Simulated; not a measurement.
## EuSi15C16 (charge −1): single-point calculation (part 1 of 2)

System: EuSi15C16 (defect cell, 32 atoms in the cell, total charge −1).
Method: DFT PBE+U, scalar-relativistic, plane waves, PAW, Ueff = 6 eV on Eu f, spin-polarised.

The structure derives from a Materials Project entry. It belongs to a series of runs on one base structure; here: search for the state of the open shells. Figures and captions count atoms from 1; the log counts them from 0 in places.

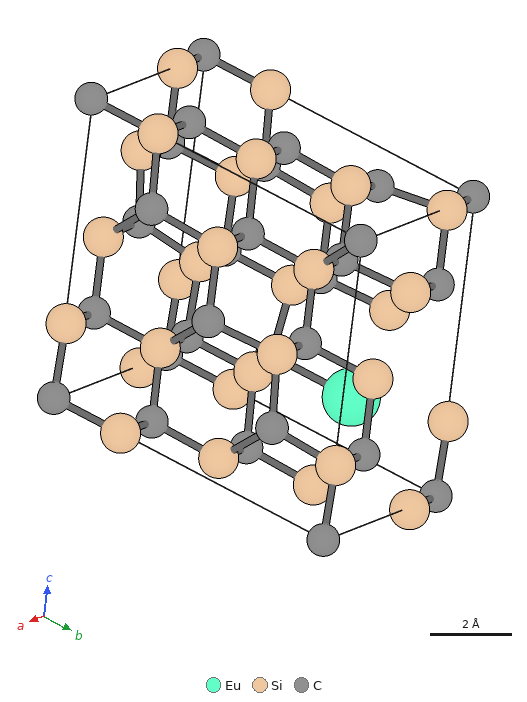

Figure 1. The structure (ball-and-stick view of the cell of the calculation, seen slightly off an axis).

Input
```yaml
crystal:
  lattice:
    - [-4.3797259396, -4.3797259396, 4.3797259396]
    - [4.3797259396, -4.3797259396, -4.3797259396]
    - [4.3797259396, 4.3797259396, 4.3797259396]
  atoms:
    - { symbol: Eu, position: [0.25, 0.75, 0.25], spin: 6.0 }
    - { symbol: Si, position: [-0.0066732971, 0.75, 0.5019519652] }
    - { symbol: Si, position: [0.5019519652, 0.4933267029, 0.25] }
    - { symbol: Si, position: [0.25, 0.4933267029, 0.5019519652] }
    - { symbol: Si, position: [-0.0019519652, 0.4980480348, 0.7413747376] }
    - { symbol: Si, position: [0.75, 0.75, 0.75] }
    - { symbol: Si, position: [0.5019519652, 0.75, -0.0066732971] }
    - { symbol: Si, position: [-0.0066732971, 0.0019519652, 0.25] }
    - { symbol: Si, position: [0.75, 0.25, 0.25] }
    - { symbol: Si, position: [0.5066732971, 0.2586252624, 0.5066732971] }
    - { symbol: Si, position: [0.25, 0.25, 0.75] }
    - { symbol: Si, position: [-0.0019519652, 0.2413747376, -0.0019519652] }
    - { symbol: Si, position: [0.7413747376, 0.4980480348, -0.0019519652] }
    - { symbol: Si, position: [0.7586252624, 0.0066732971, 0.5066732971] }
    - { symbol: Si, position: [0.5066732971, 0.0066732971, 0.7586252624] }
    - { symbol: Si, position: [0.25, 0.0019519652, -0.0066732971] }
    - { symbol: C, position: [0.25, 0.4549736552, 0.25] }
    - { symbol: C, position: [-0.0023668488, 0.4976331512, 0.4930989177] }
    - { symbol: C, position: [0.5023668488, 0.2454657665, 0.25] }
    - { symbol: C, position: [0.25, 0.2454657665, 0.5023668488] }
    - { symbol: C, position: [0.0069010823, 0.2545342335, 0.7545342335] }
    - { symbol: C, position: [0.7545342335, 0.5069010823, 0.7545342335] }
    - { symbol: C, position: [0.4930989177, 0.4976331512, -0.0023668488] }
    - { symbol: C, position: [0.9549736552, 0.75, 0.25] }
    - { symbol: C, position: [0.7454657665, 0.0023668488, 0.25] }
    - { symbol: C, position: [0.5450263448, 0.0450263448, 0.5450263448] }
    - { symbol: C, position: [0.25, 0.0023668488, 0.7454657665] }
    - { symbol: C, position: [-0.0023668488, -0.0069010823, -0.0023668488] }
    - { symbol: C, position: [0.7545342335, 0.2545342335, 0.0069010823] }
    - { symbol: C, position: [0.7454657665, 0.75, 0.5023668488] }
    - { symbol: C, position: [0.5023668488, 0.75, 0.7454657665] }
    - { symbol: C, position: [0.25, 0.75, -0.0450263448] }
  host:
    lattice:
      - [0.0, 2.1898629698, 2.1898629698]
      - [2.1898629698, 0.0, 2.1898629698]
      - [2.1898629698, 2.1898629698, 0.0]
    atoms:
      - { symbol: Si, position: [0.25, 0.25, 0.25] }
      - { symbol: C, position: [0.0, 0.0, 0.0] }
total_charge: -1
basis:
  ecutwfc: 420
  xc_grid: 2
kpoints:
  mp_grid: { grid: [1, 1, 1], shift: [0.0, 0.0, 0.0] }
hamiltonian:
  xc: pbe
  hubbard: { sites: [{ species: Eu, l: f, u_eff: 6.0 }] }
scf:
  occupations: { method: gaussian, width: 0.02 }
output:
  forces: true
  stress: false
  eigenvalues: true
  populations: true
  hubbard: { sites: [{ species: Eu, l: f }] }
magnetization:
  spin_polarized: true
```

Machine: 8 threads of Arm Neoverse V1, 24 GiB of memory available, shared host.

Launched with:
```bash
dft run input.yaml --threads 8 --pin off --max-ram 16384MiB --backend cpu --events-out ev --progress --plain --runs-dir out
```

The program's output
```
Eu: projections on atomic orbitals take those of the free atom [Kr 4d10] 4f7 5s2 5p6 5d0 6s2, of charge +0.00 (hamiltonian.pseudopotentials.projection_atoms); the dataset's partial waves leave at most 1.0e-3 of an orbital's norm unspanned inside its sphere
Si: projections on atomic orbitals take those of the free atom [Ne] 3s2 3p2, of charge +0.00 (hamiltonian.pseudopotentials.projection_atoms); the dataset's partial waves leave at most 6.1e-8 of an orbital's norm unspanned inside its sphere
C: projections on atomic orbitals take those of the free atom [He] 2s2 2p2, of charge +0.00 (hamiltonian.pseudopotentials.projection_atoms); the dataset's partial waves leave at most 3.7e-9 of an orbital's norm unspanned inside its sphere
Engine: dft, aarch64-unknown-linux-gnu
Pseudopotentials: kind: paw
Pseudopotential: Eu, paw, valence charge 17, recommended cutoff 420 eV (normal), Eu.paw
Pseudopotential: Si, paw, valence charge 4, recommended cutoff 420 eV (normal), Si.paw
Pseudopotential: C, paw, valence charge 4, recommended cutoff 420 eV (normal), C.paw
Functional definition: PBE
  parameter kappa = 0.804
  parameter beta = 0.06672455060314922
  exchange = pbe_x(kappa = kappa, mu = beta*pi^2/3)
  correlation = pbe_c(beta = beta)
Crystal: 32 atoms, lattice volume = 336.048 Å³
Basis set: ecut = 420 eV, 6603 PW (Γ), exchange–correlation on 108×108×108 points (8 copies of the dense FFT grid, shifted against one another)
Bands: 106, of which v1, the nominal top of the filled ones, is band 71 counted from 1 (70 counted from 0)
Symmetry: 24 space group operations
Space group: I-43m (ITA 217), of the structure as read, at distance tolerance 7.0e-5 Å
Magnetic group: BNS 217.78 (UNI 1580), of the structure as read, at distance tolerance 7.0e-5 Å
k-points: 1
Non-local potential: Eu, projectors of the file, l = 0: 3, l = 1: 2, l = 2: 2, l = 3: 3
Non-local potential: Si, projectors of the file, l = 0: 2, l = 1: 2, l = 2: 2
Non-local potential: C, projectors of the file, l = 0: 2, l = 1: 2, l = 2: 1
PAW form: soft (Blöchl's): semilocal exchange-correlation on the pseudo side does not see the compensation charge
PAW one-centre angular grid: Eu, 590 points (default); XC on 64 Gauss nodes
PAW one-centre angular grid: Si, 110 points (default); XC on 64 Gauss nodes
PAW one-centre angular grid: C, 110 points (default); XC on 64 Gauss nodes
Initial density: superposition of atomic densities (chi_scale 0.1, normalization cell)
Starting moments: Σ|m| = 6 μB on 1 of 32 sites
Initial wavefunctions: pseudopotential atomic-orbital guess
Functional: x = pbe(κ = 0.804, μ = 0.2195149727645171), c = pbe(β = 0.06672455060314922)
SCF iter   1: F=—  HF=-22331.897375 eV  |F-HF|=—  |Δ(HF+E_count)|=         —  Δρ=1.24e-1 (↑1.04e-1 ↓1.24e-1)  dr2=1.05e2  dr2_m=2.07e1  M=6.000 μB ∫|m|=6.388 μB  β_m=1.00  ethr=3.10e-3  ⟨swp⟩=6.5  Hψ=960  notcnv=0  defer=16
preconditioner: auto → Resta (q_TF=auto, 2.363 Å⁻¹)  ε∞=4.5  [insulator: Δε(μ)=0.028 eV  Ē_g=12.872 eV  σ=0.020 eV  W_gap=0.63  n_scr=78 (ndim 8)  ℏωp=24.0 eV  f_vac=0.000  D(μ)=67.24/eV (n_scr^D=1252)  ε∞_Penn≈4.5]
spin=Collinear: Resta preconditioning applied to the charge; magnetization (m = ρ↑ − ρ↓) channel mixes plain (no charge-response kernel on spin).
SCF iter   2: F=—  HF=-22305.523269 eV  |F-HF|=—  |Δ(HF+E_count)|=    2.64e1  Δρ=6.46e-2 (↑6.46e-2 ↓4.31e-2)  dr2=3.22e1  dr2_m=3.28e0  M=8.000 μB ∫|m|=8.013 μB  β_m=1.00  ethr=3.10e-3  ⟨swp⟩=3.5  Hψ=478  notcnv=0  defer=58
SCF iter   3: F=—  HF=-22300.057100 eV  |F-HF|=—  |Δ(HF+E_count)|=    5.47e0  Δρ=7.68e-2 (↑7.68e-2 ↓1.90e-2)  dr2=2.45e1  dr2_m=4.14e0  M=6.000 μB ∫|m|=6.072 μB  β_m=0.30  ethr=3.10e-3  ⟨swp⟩=3.5  Hψ=491  notcnv=0  defer=58
SCF iter   4: F=—  HF=-22301.317273 eV  |F-HF|=—  |Δ(HF+E_count)|=    1.26e0  Δρ=2.04e-2 (↑2.04e-2 ↓1.34e-2)  dr2=2.41e0  dr2_m=1.34e-1  M=6.000 μB ∫|m|=6.455 μB  β_m=0.30  ethr=3.10e-3  ⟨swp⟩=3.5  Hψ=352  notcnv=0  defer=60
SCF iter   5: F=—  HF=-22304.498522 eV  |F-HF|=—  |Δ(HF+E_count)|=    3.18e0  Δρ=4.51e-2 (↑4.51e-2 ↓7.13e-3)  dr2=7.91e0  dr2_m=1.51e0  M=8.000 μB ∫|m|=8.034 μB  β_m=1.00  ethr=1.69e-3  ⟨swp⟩=5.0  Hψ=481  notcnv=0  defer=61
SCF iter   6: F=—  HF=-22304.376423 eV  |F-HF|=—  |Δ(HF+E_count)|=   1.22e-1  Δρ=2.90e-2 (↑2.90e-2 ↓4.28e-3)  dr2=3.44e0  dr2_m=5.69e-1  M=8.000 μB ∫|m|=8.069 μB  β_m=1.00  ethr=1.69e-3  ⟨swp⟩=4.5  Hψ=479  notcnv=0  defer=58
SCF iter   7: F=—  HF=-22304.866274 eV  |F-HF|=—  |Δ(HF+E_count)|=   4.90e-1  Δρ=3.38e-2 (↑3.38e-2 ↓5.45e-3)  dr2=4.00e0  dr2_m=9.54e-1  M=6.000 μB ∫|m|=6.416 μB  β_m=0.30  ethr=1.69e-3  ⟨swp⟩=3.0  Hψ=357  notcnv=0  defer=58
SCF iter   8: F=—  HF=-22305.082632 eV  |F-HF|=—  |Δ(HF+E_count)|=   2.16e-1  Δρ=2.30e-2 (↑2.30e-2 ↓4.70e-3)  dr2=2.29e0  dr2_m=3.67e-1  M=6.000 μB ∫|m|=6.385 μB  β_m=1.00  ethr=1.69e-3  ⟨swp⟩=2.0  Hψ=296  notcnv=0  defer=58
SCF iter   9: F=—  HF=-22305.252308 eV  |F-HF|=—  |Δ(HF+E_count)|=   1.70e-1  Δρ=9.75e-3 (↑8.56e-3 ↓9.75e-3)  dr2=1.22e0  dr2_m=2.41e-3  M=6.000 μB ∫|m|=6.267 μB  β_m=1.00  ethr=1.61e-3  ⟨swp⟩=2.5  Hψ=301  notcnv=0  defer=59
SCF iter  10: F=—  HF=-22305.155165 eV  |F-HF|=—  |Δ(HF+E_count)|=   9.71e-2  Δρ=6.09e-3 (↑2.60e-3 ↓6.09e-3)  dr2=2.57e-1  dr2_m=9.88e-3  M=6.000 μB ∫|m|=6.296 μB  β_m=1.00  ethr=8.59e-4  ⟨swp⟩=3.0  Hψ=350  notcnv=0  defer=60
SCF iter  11: F=—  HF=-22305.162785 eV  |F-HF|=—  |Δ(HF+E_count)|=   7.62e-3  Δρ=3.65e-3 (↑3.65e-3 ↓1.42e-3)  dr2=2.60e-2  dr2_m=1.89e-2  M=6.000 μB ∫|m|=6.406 μB  β_m=1.00  ethr=1.81e-4  ⟨swp⟩=4.5  Hψ=482  notcnv=0  defer=59
SCF iter  12: F=—  HF=-22305.179543 eV  |F-HF|=—  |Δ(HF+E_count)|=   1.68e-2  Δρ=5.34e-4 (↑5.34e-4 ↓3.88e-4)  dr2=3.10e-3  dr2_m=1.56e-4  M=6.000 μB ∫|m|=6.356 μB  β_m=1.00  ethr=1.83e-5  ⟨swp⟩=2.0  Hψ=235  notcnv=0  defer=59
SCF iter  13: F=—  HF=-22305.201616 eV  |F-HF|=—  |Δ(HF+E_count)|=   2.21e-2  Δρ=8.39e-4 (↑8.39e-4 ↓3.40e-4)  dr2=4.56e-3  dr2_m=3.34e-4  M=6.000 μB ∫|m|=6.339 μB  β_m=0.30  ethr=2.18e-6  ⟨swp⟩=2.5  Hψ=304  notcnv=0  defer=59
Mixer restart at iter 13: flushing history
spin-set hold released at iteration 13 (site moments contracting): the magnetisation degrees of freedom join the quasi-Newton model from the next iteration; the mixer history was flushed
SCF iter  14: F=—  HF=-22305.213830 eV  |F-HF|=—  |Δ(HF+E_count)|=   1.22e-2  Δρ=5.92e-4 (↑5.92e-4 ↓2.16e-4)  dr2=6.11e-4  dr2_m=4.63e-4  M=6.000 μB ∫|m|=6.309 μB  β_m=0.54  ethr=2.18e-6  ⟨swp⟩=2.0  Hψ=302  notcnv=0  defer=59
SCF iter  15: F=—  HF=-22305.230243 eV  |F-HF|=—  |Δ(HF+E_count)|=   1.64e-2  Δρ=6.51e-4 (↑6.51e-4 ↓1.89e-4)  dr2=8.56e-4  dr2_m=5.12e-4  M=6.000 μB ∫|m|=6.288 μB  β_m=0.77  ethr=4.30e-7  ⟨swp⟩=2.5  Hψ=312  notcnv=0  defer=59
SCF iter  16: F=—  HF=-22305.238676 eV  |F-HF|=—  |Δ(HF+E_count)|=   8.43e-3  Δρ=6.85e-4 (↑6.85e-4 ↓5.00e-5)  dr2=1.75e-3  dr2_m=3.35e-4  M=6.000 μB ∫|m|=6.267 μB  β_m=0.71  ethr=4.30e-7  ⟨swp⟩=2.5  Hψ=356  notcnv=0  defer=59
SCF iter  17: F=—  HF=-22305.239153 eV  |F-HF|=—  |Δ(HF+E_count)|=   4.77e-4  Δρ=2.06e-4 (↑2.06e-4 ↓1.93e-5)  dr2=1.47e-4  dr2_m=3.37e-5  M=6.000 μB ∫|m|=6.265 μB  β_m=0.85  ethr=4.30e-7  ⟨swp⟩=2.5  Hψ=312  notcnv=0  defer=59
SCF iter  18: F=—  HF=-22305.239188 eV  |F-HF|=—  |Δ(HF+E_count)|=   3.47e-5  Δρ=3.91e-5 (↑3.91e-5 ↓7.64e-6)  dr2=5.22e-6  dr2_m=1.30e-6  M=6.000 μB ∫|m|=6.264 μB  β_m=0.90  ethr=1.04e-7  ⟨swp⟩=2.0  Hψ=302  notcnv=0  defer=59
SCF iter  19: F=—  HF=-22305.239150 eV  |F-HF|=—  |Δ(HF+E_count)|=   3.73e-5  Δρ=9.54e-6 (↑9.54e-6 ↓3.36e-6)  dr2=5.00e-7  dr2_m=5.67e-8  M=6.000 μB ∫|m|=6.264 μB  β_m=0.80  ethr=3.67e-9  ⟨swp⟩=2.5  Hψ=329  notcnv=0  defer=59
iter 20 met the thresholds in force, and the SCF goes on: an eigenvalue changes by 0.51 meV, over its tolerance of 0.50 meV (output.eigenvalues, Limitations)
SCF iter  20: F=-22305.239150 eV  HF=-22305.239150 eV  |F-HF|=5.76e-9  |Δ(HF+E_count)|=   5.67e-8  Δρ=1.60e-6 (↑1.60e-6 ↓9.75e-7)  dr2=1.47e-8  dr2_m=2.34e-9  M=6.000 μB ∫|m|=6.264 μB  β_m=0.81  ethr=7.04e-11  ⟨swp⟩=19.0  Hψ=1662  notcnv=0
SCF iter  21: F=-22305.239150 eV  HF=-22305.239150 eV  |F-HF|=6.88e-10  |Δ(HF+E_count)|=   2.98e-9  Δρ=5.46e-7 (↑5.46e-7 ↓3.51e-7)  dr2=1.12e-9  dr2_m=3.56e-10  M=6.000 μB ∫|m|=6.264 μB  ethr=1.03e-11  ⟨swp⟩=1.5  Hψ=517  notcnv=0
SCF 1 converged in 21 iterations: F = -22305.239150 eV  dr2 = 1.12e-9
  greatest PAW one-centre occupation: 1.000 electrons in one spin orbital (limit 2), on the Eu atom at site 0 (counted from 0), in its partial waves of l = 0
Symmetry: 4 space group operations
Initial density: read from a saved state, or passed on in memory by an earlier SCF of this step, an earlier step, the calling program or the single point that the run made first
Starting moments: Σ|m| = 6 μB on 1 of 32 sites; this step starts from the density that it was given
iter 1 solved again at ethr=6.92e-12 eV; its pass at ethr=7.04e-7 eV (dr2=9.83e-9 eV) is discarded
```

Run time: the PBE+U single point behind this (32 atoms in its input) took 8.1 s (wall time) on 8 threads of Arm Neoverse V1. The machine was shared, so the time is rough. The program was a development build.
